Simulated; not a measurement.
# The crystal structure of InF₃

InF₃ in the trigonal space group R3̄c, a = 5.407 Å and c = 14.474 Å. Cell and atoms were relaxed with PBEsol.

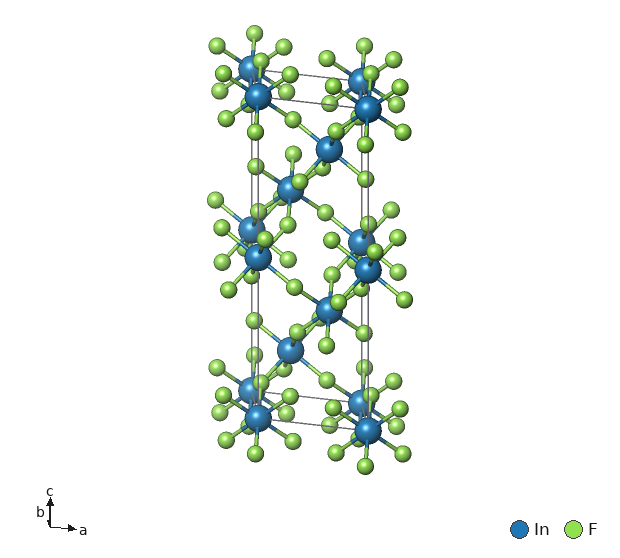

The frame is the conventional cell. Atoms beyond the cell are drawn where they complete the neighbours of those inside.

## Questions

1. How many F atoms surround each In, and how are they arranged?
2. And seen from F: to which atoms is it bound?
3. Which formula do these two numbers give?

## Answers

1. Six F, at the corners of a regular octahedron, 2.08 Å away.
2. To two In.
3. Each In has 6 bonds to F and each F has 2 to In, so there are 6/2 = 3 F for each In: InF₃.

Cost of the run (cell relaxation, PBEsol, InF3, 8 atoms, k-mesh 4×4×4, cutoff 420 eV): 6.7 s of wall time on 4 threads of Arm Neoverse V2, shared host.
